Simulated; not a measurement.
**Y_Zn in ZnS (F-43m), charge +1**

One charge state (+1) of a substitutional impurity in ZnS (F-43m), run in a cell of 54 host atoms with 1 Zn taken out and 1 Y put in.

Main program and level: unnamed code; plane-wave PAW DFT, r2SCAN; relaxation and single points of a defect supercell at fixed charge in a uniform background.

## 1. Set-up

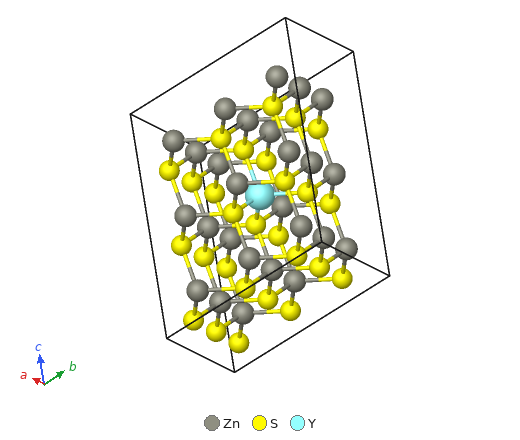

The starting structure, seen slightly off an axis (zinc grey, sulfur yellow, yttrium light teal).

The cell holds 54 atoms: 26 Zn, 27 S and 1 Y. Cell: a = 11.435 Å, b = 11.435 Å, c = 11.435 Å, α = 60.0°, β = 60.0°, γ = 60.0°. It derives from ZnS (space group F-43m). Nearest the centre at fractional (0.667, 0.333, 0.667): Y47 at 0.00 Å, S22 at 2.33 Å, S40 at 2.33 Å, S24 at 2.33 Å, S28 at 2.33 Å, Zn43 at 3.81 Å, Zn35 at 3.81 Å, Zn11 at 3.81 Å. The cell carries charge +1.

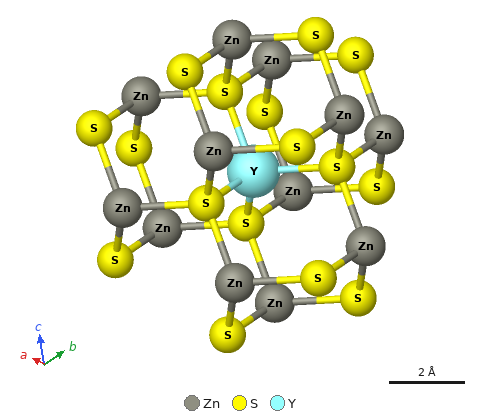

The atoms within 5 Å of the centre.

Coordinates:

```xyz
54
Lattice="0.0000 8.0855 8.0855 8.0855 0.0000 8.0855 8.0855 8.0855 0.0000" Properties=species:S:1:pos:R:3 pbc="T T T"
Zn    0.0000    0.0000    0.0000
S     4.0427    4.0427    4.0427
Zn    2.6952    2.6952    0.0000
S     6.7379    6.7379    4.0427
Zn    5.3903    5.3903    0.0000
S     9.4331    9.4331    4.0427
Zn    2.6952    0.0000    2.6952
S     6.7379    4.0427    6.7379
Zn    5.3903    2.6952    2.6952
S     9.4331    6.7379    6.7379
Zn    8.0855    5.3903    2.6952
S    12.1282    9.4331    6.7379
Zn    5.3903    0.0000    5.3903
S     9.4331    4.0427    9.4331
Zn    8.0855    2.6952    5.3903
S    12.1282    6.7379    9.4331
Zn   10.7806    5.3903    5.3903
S    14.8234    9.4331    9.4331
Zn    0.0000    2.6952    2.6952
S     4.0427    6.7379    6.7379
Zn    2.6952    5.3903    2.6952
S     6.7379    9.4331    6.7379
Zn    5.3903    8.0855    2.6952
S     9.4331   12.1282    6.7379
Zn    2.6952    2.6952    5.3903
S     6.7379    6.7379    9.4331
Zn    5.3903    5.3903    5.3903
S     9.4331    9.4331    9.4331
Zn    8.0855    8.0855    5.3903
S    12.1282   12.1282    9.4331
Zn    5.3903    2.6952    8.0855
S     9.4331    6.7379   12.1282
Zn    8.0855    5.3903    8.0855
S    12.1282    9.4331   12.1282
Zn   10.7806    8.0855    8.0855
S    14.8234   12.1282   12.1282
Zn    0.0000    5.3903    5.3903
S     4.0427    9.4331    9.4331
Zn    2.6952    8.0855    5.3903
S     6.7379   12.1282    9.4331
Zn    5.3903   10.7806    5.3903
S     9.4331   14.8234    9.4331
Zn    2.6952    5.3903    8.0855
S     6.7379    9.4331   12.1282
Zn    5.3903    8.0855    8.0855
S     9.4331   12.1282   12.1282
Y     8.0855   10.7806    8.0855
S    12.1282   14.8234   12.1282
Zn    5.3903    5.3903   10.7806
S     9.4331    9.4331   14.8234
Zn    8.0855    8.0855   10.7806
S    12.1282   12.1282   14.8234
Zn   10.7806   10.7806   10.7806
S    14.8234   14.8234   14.8234
```

The host's dielectric constants go in as inputs: 6.09 for the electrons alone, 9.21 with the ions, computed on the host (DFPT, PBEsol, on the r2SCAN cell), and a cell off the functional's own equilibrium shifts the ionic part.

The cell's shortest repeat is 11.4 Å.

## 2. Geometry, r2SCAN

Random displacements of about 0.05 Å break the site symmetry at the start, so that the relaxation can reach a distorted minimum if there is one. Forces are taken at one point at (¼, ¼, ¼). The cell holds 1 electron fewer than the neutral one, with a uniform background that keeps it neutral on the whole.

Input file qp1.relax/input.yaml:

```yaml
crystal:
  lattice:
    - [0.0, 2.69516123, 2.69516123]
    - [2.69516123, 0.0, 2.69516123]
    - [2.69516123, 2.69516123, 0.0]
  atoms:
    - { symbol: Zn, position: [0.0, 0.0, 0.0] }
    - { symbol: S, position: [0.75, 0.75, 0.75] }
  supercell: [3, 3, 3]
  defects: [{ substitution: { at: 46, symbol: "Y" } }]
total_charge: 1
basis:
  ecutwfc: 500
  xc_grid: 2
hamiltonian:
  xc: r2scan
  pseudopotentials: { kind: paw, paw: { folder: soft_1 } }
kpoints:
  mp_grid: { grid: [1, 1, 1], shift: [0.25, 0.25, 0.25] }
scf:
  occupations: { method: fixed }
  max_iter: 60
output:
  forces: true
  charged_corrections: { epsilon: 6.09, static_epsilon: 9.21 }
relax:
  f_tol: 0.02
  max_steps: 80
  random_displacement: { amplitude: 0.05, seed: 7794 }
checkpoint:
  write: "../qp1.relax.run"
  compress: false
  write_wavefunctions: true
  write_every: 100000
```

Run with:

```bash
$ dft run input.yaml --threads 4 --pin off --max-ram 15073MiB --backend cpu --events-out ev --progress --plain --runs-dir out
```

Numbers of over 12 decimals in the logs are rounded to 6 here.

The program printed:

```text
[... repeated set-up lines and file paths are left out, and long positions are rounded to six places ...]
Engine: dft, x86_64-unknown-linux-gnu
Pseudopotentials: kind: paw
Pseudopotential: Zn, paw, valence charge 12, recommended cutoff 500 eV (meta_gga), soft_1/Zn.paw
Pseudopotential: S, paw, valence charge 6, recommended cutoff 500 eV (meta_gga), soft_1/S.paw
Pseudopotential: Y, paw, valence charge 11, recommended cutoff 500 eV (meta_gga), soft_1/Y.paw
Functional definition: r2SCAN
  parameter k0 = 0.174
  parameter k1 = 0.065
  parameter a1 = 4.9479
  exchange = r2scan_x(k0 = k0, k1 = k1, a1 = a1)
  correlation = r2scan_c
Crystal: 54 atoms, lattice volume = 1057.178 Å³
Basis set: ecut = 500 eV, 26813 PW (Γ), exchange–correlation on 180×180×180 points (8 copies of the dense FFT grid, shifted against one another)
Bands: 296, of which v1, the nominal top of the filled ones, is band 242 counted from 1 (241 counted from 0)
Symmetry: 1 space group operations
k-points: 1
Non-local potential: Zn, projectors of the file, l = 0: 2, l = 1: 2, l = 2: 3, l = 3: 1
Non-local potential: S, projectors of the file, l = 0: 2, l = 1: 2, l = 2: 1
Non-local potential: Y, projectors of the file, l = 0: 3, l = 1: 2, l = 2: 2, l = 3: 1
PAW form: soft (Blöchl's): semilocal exchange-correlation on the pseudo side does not see the compensation charge
PAW frozen core: Zn, regenerated for the run's functional (the file was generated under x = pbe(κ = 0.804, μ = 0.219515), c = pbe(β = 0.066725))
PAW frozen core: S, regenerated for the run's functional (the file was generated under x = pbe(κ = 0.804, μ = 0.219515), c = pbe(β = 0.066725))
PAW frozen core: Y, regenerated for the run's functional (the file was generated under x = pbe(κ = 0.804, μ = 0.219515), c = pbe(β = 0.066725))
PAW one-centre angular grid: Zn, 590 points (default); XC on 160 Gauss nodes
PAW one-centre angular grid: S, 302 points (default); XC on 160 Gauss nodes
PAW one-centre angular grid: Y, 590 points (default); XC on 160 Gauss nodes
Initial density: superposition of atomic densities (chi_scale 0.1, normalization cell, long waves kept (reshape's long-wave potential 0.08 eV rms))
Initial wavefunctions: pseudopotential atomic-orbital guess
Functional: x = r2scan, c = r2scan; τ floored in thin density (d = 2e-4 eV/Å³)
SCF iter   1: F=—  HF=-114846.659993 eV  |F-HF|=—  |Δ(HF+E_count)|=         —  Δρ=6.08e-2  dr2=2.74e1  dr2_τ=6.75e-1  ethr=3.10e-3  ⟨swp⟩=5.0  Hψ=1077  notcnv=0  defer=52
preconditioner: auto → Resta (q_TF=auto, 2.395 Å⁻¹)  ε∞=5.6  [insulator: Δε(μ)=2.104 eV  Ē_g=11.662 eV  n_scr=258 (ndim 8)  ℏωp=24.9 eV  f_vac=0.000  ε∞_Penn≈5.6]
SCF iter   2: F=—  HF=-114842.124912 eV  |F-HF|=—  |Δ(HF+E_count)|=    4.54e0  Δρ=1.99e-2  dr2=4.41e0  dr2_τ=1.06e-1  ethr=3.10e-3  ⟨swp⟩=3.0  Hψ=542  notcnv=0  defer=51
SCF iter   3: F=—  HF=-114842.071801 eV  |F-HF|=—  |Δ(HF+E_count)|=   5.31e-2  Δρ=1.41e-2  dr2=1.50e0  dr2_τ=1.80e-2  ethr=9.10e-4  ⟨swp⟩=3.0  Hψ=544  notcnv=0  defer=51
SCF iter   4: F=—  HF=-114841.931545 eV  |F-HF|=—  |Δ(HF+E_count)|=   1.40e-1  Δρ=4.48e-3  dr2=1.63e-1  dr2_τ=4.23e-3  ethr=3.11e-4  ⟨swp⟩=3.0  Hψ=466  notcnv=0  defer=51
SCF iter   5: F=—  HF=-114841.970890 eV  |F-HF|=—  |Δ(HF+E_count)|=   3.93e-2  Δρ=9.57e-4  dr2=1.32e-2  dr2_τ=2.32e-3  ethr=3.37e-5  ⟨swp⟩=3.0  Hψ=562  notcnv=0  defer=52
SCF iter   6: F=—  HF=-114841.972635 eV  |F-HF|=—  |Δ(HF+E_count)|=   1.75e-3  Δρ=6.09e-4  dr2=2.32e-3  dr2_τ=3.32e-5  ethr=2.72e-6  ⟨swp⟩=3.0  Hψ=494  notcnv=0  defer=52
SCF iter   7: F=—  HF=-114841.973171 eV  |F-HF|=—  |Δ(HF+E_count)|=   5.36e-4  Δρ=3.18e-4  dr2=7.54e-4  dr2_τ=9.45e-6  ethr=4.80e-7  ⟨swp⟩=2.0  Hψ=461  notcnv=0  defer=52
SCF iter   8: F=—  HF=-114841.973211 eV  |F-HF|=—  |Δ(HF+E_count)|=   4.01e-5  Δρ=5.91e-5  dr2=4.64e-5  dr2_τ=3.93e-6  ethr=1.56e-7  ⟨swp⟩=2.0  Hψ=457  notcnv=0  defer=52
SCF iter   9: F=-114841.973228 eV  HF=-114841.973226 eV  |F-HF|=1.68e-6  |Δ(HF+E_count)|=   1.56e-5  Δρ=3.41e-5  dr2=5.86e-6  dr2_τ=1.17e-7  ethr=2.07e-9  ⟨swp⟩=5.0  Hψ=1181  notcnv=0
SCF 1 converged in 9 iterations: F = -114841.973228 eV  dr2 = 5.86e-6
  greatest PAW one-centre occupation: 0.996 electrons in one spin orbital (limit 2), on the Y atom at site 46 (counted from 0), in its partial waves of l = 0
relax step   1: F+E_penalty+E_count = -114841.97322813 eV  Δ(F+E_penalty+E_count) = +0.000e0 eV  max|allowed force component| = 2.272e0 eV/Å  Δτ_max = 0.0000 Å  (9 SCF iters, dr2 threshold 1.00e-5 eV, accepted)
[... the SCF cycles and remarks between the steps are left out from here to the last step ...]
relax step   2: F+E_penalty+E_count = -114843.65327318 eV  Δ(F+E_penalty+E_count) = -1.680e0 eV  max|allowed force component| = 4.656e-1 eV/Å  Δτ_max = 0.1967 Å  (6 SCF iters, dr2 threshold 1.00e-4 eV, accepted)
relax step   3: F+E_penalty+E_count = -114843.87860390 eV  Δ(F+E_penalty+E_count) = -2.253e-1 eV  max|allowed force component| = 2.992e-1 eV/Å  Δτ_max = 0.2000 Å  (7 SCF iters, dr2 threshold 1.36e-5 eV, accepted)
relax step   4: F+E_penalty+E_count = -114843.90477373 eV  Δ(F+E_penalty+E_count) = -2.617e-2 eV  max|allowed force component| = 1.135e-1 eV/Å  Δτ_max = 0.1479 Å  (7 SCF iters, dr2 threshold 5.59e-6 eV, accepted)
relax step   5: F+E_penalty+E_count = -114843.90071343 eV  Δ(F+E_penalty+E_count) = +4.060e-3 eV  max|allowed force component| = 8.813e-2 eV/Å  Δτ_max = 0.1227 Å  (7 SCF iters, dr2 threshold 1.86e-6 eV, rejected (line search))
relax step   6: F+E_penalty+E_count = -114843.90800046 eV  Δ(F+E_penalty+E_count) = -3.227e-3 eV  max|allowed force component| = 3.772e-2 eV/Å  Δτ_max = 0.0536 Å  (8 SCF iters, accepted)
SCF iter   1: F=—  HF=-114843.898115 eV  |F-HF|=—  |Δ(HF+E_count)|=         —  Δρ=5.82e-4  dr2=2.29e-3  dr2_τ=2.17e-2  ethr=4.19e-6  ⟨swp⟩=6.0  Hψ=734  notcnv=0  defer=51
SCF iter   2: F=—  HF=-114843.908742 eV  |F-HF|=—  |Δ(HF+E_count)|=   1.06e-2  Δρ=3.26e-4  dr2=5.34e-4  dr2_τ=2.88e-5  ethr=4.73e-7  ⟨swp⟩=2.0  Hψ=568  notcnv=0  defer=51
SCF iter   3: F=—  HF=-114843.908801 eV  |F-HF|=—  |Δ(HF+E_count)|=   5.98e-5  Δρ=8.72e-5  dr2=5.89e-5  dr2_τ=3.57e-6  ethr=1.10e-7  ⟨swp⟩=2.0  Hψ=489  notcnv=0  defer=50
SCF iter   4: F=—  HF=-114843.909504 eV  |F-HF|=—  |Δ(HF+E_count)|=   7.03e-4  Δρ=5.49e-5  dr2=2.18e-5  dr2_τ=3.35e-7  ethr=1.22e-8  ⟨swp⟩=2.0  Hψ=492  notcnv=0  defer=46
SCF iter   5: F=—  HF=-114843.909497 eV  |F-HF|=—  |Δ(HF+E_count)|=   6.66e-6  Δρ=1.30e-5  dr2=3.92e-6  dr2_τ=9.28e-8  ethr=4.50e-9  ⟨swp⟩=2.0  Hψ=461  notcnv=0  defer=46
SCF iter   6: F=—  HF=-114843.909498 eV  |F-HF|=—  |Δ(HF+E_count)|=   3.37e-7  Δρ=4.06e-6  dr2=2.86e-7  dr2_τ=6.03e-9  ethr=8.09e-10  ⟨swp⟩=2.0  Hψ=492  notcnv=0  defer=46
SCF iter   7: F=-114843.909498 eV  HF=-114843.909498 eV  |F-HF|=2.42e-8  |Δ(HF+E_count)|=   6.69e-8  Δρ=1.76e-6  dr2=2.95e-8  dr2_τ=1.07e-9  ethr=2.07e-11  ⟨swp⟩=5.0  Hψ=1077  notcnv=0
SCF 7 converged in 7 iterations: F = -114843.909498 eV  dr2 = 2.95e-8
relax step   7: F+E_penalty+E_count = -114843.90949774 eV  Δ(F+E_penalty+E_count) = -1.497e-3 eV  max|allowed force component| = 5.436e-3 eV/Å  Δτ_max = 0.0181 Å  (7 SCF iters, accepted)
NSCF: frozen V_eff on 1 k-points
the band table was solved once a step of the walk had ended and its energy, with any forces and stress, was formed, with the checks that follow a solve (1302 applications of the Hamiltonian). They found nothing against the state; [...]
iter 1 solved again at ethr=6.06e-12 eV; its pass at ethr=3.10e-3 eV (dr2=2.93e-8 eV) is discarded
SCF iter   1: F=—  HF=-114843.909498 eV  |F-HF|=—  |Δ(HF+E_count)|=         —  Δρ=1.76e-6  dr2=2.95e-8  dr2_τ=1.07e-9  ethr=6.06e-12  ⟨swp⟩=1.0  Hψ=824  notcnv=0
SCF iter   2: F=-114843.909498 eV  HF=-114843.909498 eV  |F-HF|=2.94e-9  |Δ(HF+E_count)|=   4.31e-9  Δρ=8.55e-7  dr2=1.02e-8  dr2_τ=1.36e-10  ethr=6.06e-12  ⟨swp⟩=4.0  Hψ=926  notcnv=0
SCF 8 converged in 2 iterations: F = -114843.909498 eV  dr2 = 1.02e-8
NSCF: frozen V_eff on 1 k-points
the band table was solved once a step of the walk had ended and its energy, with any forces and stress, was formed, with the checks that follow a solve (911 applications of the Hamiltonian). They found nothing against the state; [...]
SCF converged after 2 iterations
Free energy (F): -114843.909498 eV
Harris-Foulkes:  -114843.909498 eV  (|F-HF|=2.94e-9)
Internal energy: -114843.909498 eV  (E = F + TS)
E sigma→0 (E₀):  -114843.909498 eV
Fermi energy:    5.726657 eV
--- Per-component energies (eV) ---
  E_band       = -105.077120
  E_kinetic    = 6979.573536
  E_local      = -59855.790223  (includes V_loc(G=0)·N_el)
  E_nonlocal   = 22436.370526
  E_hartree    = 22879.810245
  E_xc         = -4259.933768
  E_vxc        = -3970.135613  (∫ρ·V_xc dr)
  E_paw        = -69314.699113  (= ΣΔE_a)
  E_vpaw       = -11648.304249  (= ΣTr[D̂ρ^β])
  E_aug_tail   = 0.001838  (compensation charges beyond the density's cutoff)
  E_vtau       = 193.591704  (kinetic-family band-sum trace: ∫τ·v_τ [+ j·A + Jᵃ·Aᵃ] dr)
  E_ewald      = -33701.376847
  E_core_change = -7.865692  (= ΣΔE_core)
  E_smearing   = -0.000000  (= −TS)
  E_closure    = -0.000000  (closes the sum)
  E_deformation_potential = 12.196248  (in the stress; not in F)
  Σ components = -114843.909498   (vs F -114843.909498, Δ=0.00e0)
--- Forces (eV/Å), atoms counted from 1 ---
  atom   1  Zn     0.00016532     0.00063376    -0.00050810
  atom   2  S      0.00197755    -0.00226404    -0.00252921
  [... 8 atoms left out ...]
  atom  11  Zn     0.00004990    -0.00201542    -0.00259113
  [... 10 atoms left out ...]
  atom  22  S     -0.00172721    -0.00379831    -0.00377178
  [... 1 atom left out ...]
  atom  24  S      0.00143731    -0.00128564     0.00320080
  atom  25  Zn    -0.00015213     0.00004517    -0.00084916
  [... 2 atoms left out ...]
  atom  28  S      0.00159659     0.00220700    -0.00102934
  [... 6 atoms left out ...]
  atom  35  Zn     0.00010620    -0.00046547    -0.00046026
  [... 4 atoms left out ...]
  atom  40  S      0.00373339     0.00196473     0.00202033
  [... 2 atoms left out ...]
  atom  43  Zn    -0.00081917     0.00063088     0.00142112
  [... 3 atoms left out ...]
  atom  47  Y     -0.00090903     0.00290533     0.00142459
  [... 5 atoms left out ...]
  atom  53  Zn    -0.00013811     0.00205422     0.00083879
  [... 1 atom left out ...]
  max |Σ_I F_I| component: 9.96e-4 eV/Å
--- Charged-cell corrections in eV (Makov–Payne, q = +1.000 e, ε = 9.210) ---
  F (periodic)     = -114843.909498  (uncorrected; the corrections below are reported, never added to it)
  E_corr1          = +0.221642  (monopole, q²α_M/2εL)
  F Makov-Payne    = -114843.687856  (F + E_corr1; no measured alignment; for a localised charge, not one spread in a band: unchecked)
  no potential alignment in this run, which stands beside a crystal: run the host's input off dft write-host-input, and read the two finished runs by dft place-levels (neither reads a slab, a wire or a sheet, whose cell leaves a vacuum)
--- Band table (eV) ---
  k-point 0: bands = ["-37.4444", "-16.9184", "-16.8981", "-16.8980", [... 288 left out ...] "12.9273", "12.9274", "12.9614", "13.0265"]
--- Relaxed structure (7 steps of the walk, 6 accepted, 0 SCFs on fresh bases) ---
  F+E_penalty+E_count = -114843.90949774 eV   max|allowed force component| = 5.436e-3 eV/Å
  atoms:
    - { symbol: Zn, position: [0.000306, -0.001469, 7.820065920788517e-5] }
    - { symbol: S, position: [0.251135, 0.249283, 0.250841] }
    [... 8 atoms left out ...]
    - { symbol: Zn, position: [0.007112, 0.333991, 0.667403] }
    [... 10 atoms left out ...]
    - { symbol: S, position: [0.578658, 0.244928, 0.578386] }
    [... 1 atom left out ...]
    - { symbol: S, position: [0.573701, 0.240045, 0.944335] }
    - { symbol: Zn, position: [0.323687, 0.334484, 0.004995] }
    [... 2 atoms left out ...]
    - { symbol: S, position: [0.573725, 0.610843, 0.573493] }
    [... 6 atoms left out ...]
    - { symbol: Zn, position: [0.323712, 0.671546, 0.667895] }
    [... 4 atoms left out ...]
    - { symbol: S, position: [0.944543, 0.240051, 0.573483] }
    [... 2 atoms left out ...]
    - { symbol: Zn, position: [0.667615, 0.333996, 0.006824] }
    [... 3 atoms left out ...]
    - { symbol: Y, position: [0.670683, 0.337002, 0.670481] }
    [... 5 atoms left out ...]
    - { symbol: Zn, position: [0.667624, 0.673356, 0.667421] }
    [... 1 atom left out ...]
```

The job ended after 4.1 min (4 threads of Intel Xeon Platinum 8259CL at 2.50GHz (Skylake/Cascade Lake), shared host; peak memory 3 GiB; 15 min of CPU time).

The steps of the relaxation:

```tsv
step	energy less that of the first step (eV)	largest force component (eV/Å)
1	0.0000	2.2725
2	-1.6800	0.4656
3	-1.9054	0.2992
4	-1.9315	0.1135
5	-1.9275	0.0881
6	-1.9348	0.0377
7	-1.9363	0.0054
```

Relaxation step 5 was tried and not accepted.

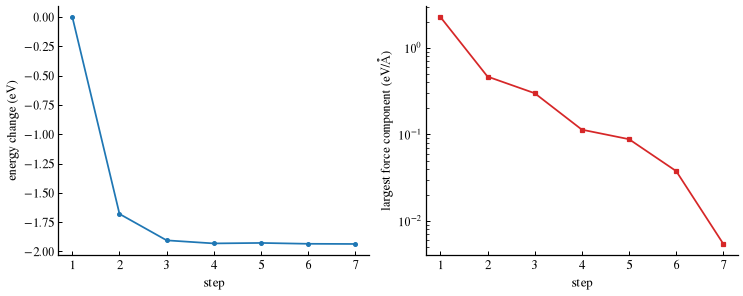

Energy and largest force along the relaxation.

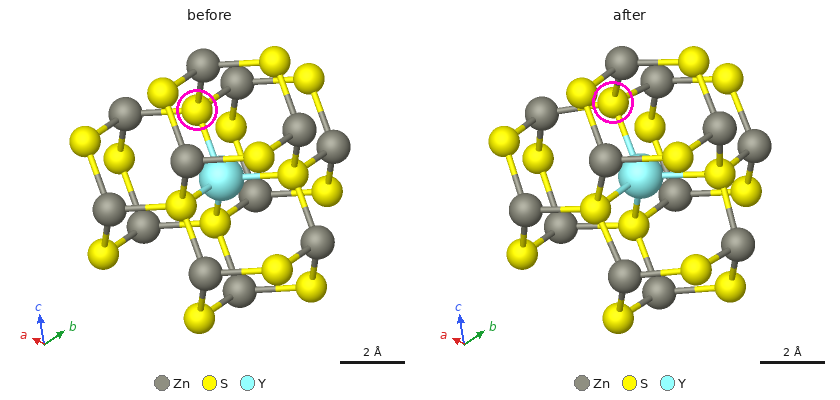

Before and after: the atoms that start within 5 Å of the centre. S24, which moves most, is ringed if it is among them.

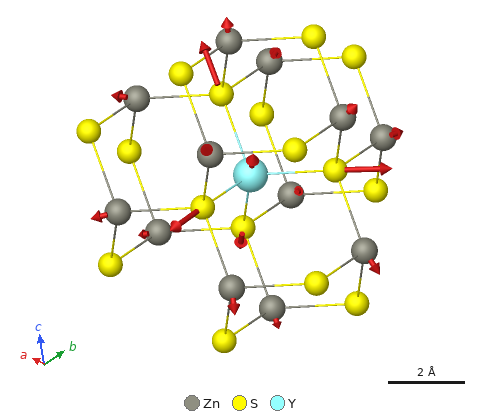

Displacements in the relaxation from the typed sites near the centre, exaggerated, the mean shift taken out; the longest in the cell stands for 0.26 Å.

The atoms that moved most (Å, from the sites as typed, ahead of the random displacement, the mean shift of all atoms taken out):

```tsv
atom	dx	dy	dz	length
S24	0.145	0.145	-0.158	0.259
S40	-0.158	0.145	0.145	0.259
S28	0.145	-0.158	0.145	0.259
S22	-0.079	-0.079	-0.079	0.136
Y47	0.062	0.063	0.062	0.108
Zn5	-0.069	0.052	-0.038	0.094
Zn9	-0.069	-0.038	0.052	0.094
Zn25	0.052	-0.038	-0.069	0.094
```

The largest force component ends at 0.0054 eV/Å, within the tolerance of 0.02 eV/Å. The energy fell by 1.94 eV, counted from the randomly displaced start.

Neighbours of Y47 at the end:

```tsv
atom	distance (Å)
S28	2.559
S24	2.559
S40	2.559
S22	2.579
Zn53	3.811
Zn43	3.812
Zn11	3.812
Zn25	3.899
Zn37	3.899
Zn35	3.899
Zn5	3.899
Zn51	3.899
Zn9	3.899
Zn29	3.952
Zn45	3.952
Zn41	3.952
```

[end of part 1 of 2]

[Logs are printed without paths, hosts, clocks, repeated set-up lines and the standing remarks that a program may print on its own settings, such as how far it seeks lower states.]

[Hosts, paths, dates, database ids (printed as entryN), source tags and the programs' standing remarks are cut or masked in the printed files.]

[A defect's name tells the site on which it was built; relaxed atoms can leave that site.]

[For some hosts the program warned that the k-mesh of the response run may be too coarse for force constants and the static dielectric constant; such warnings are not shown here.]
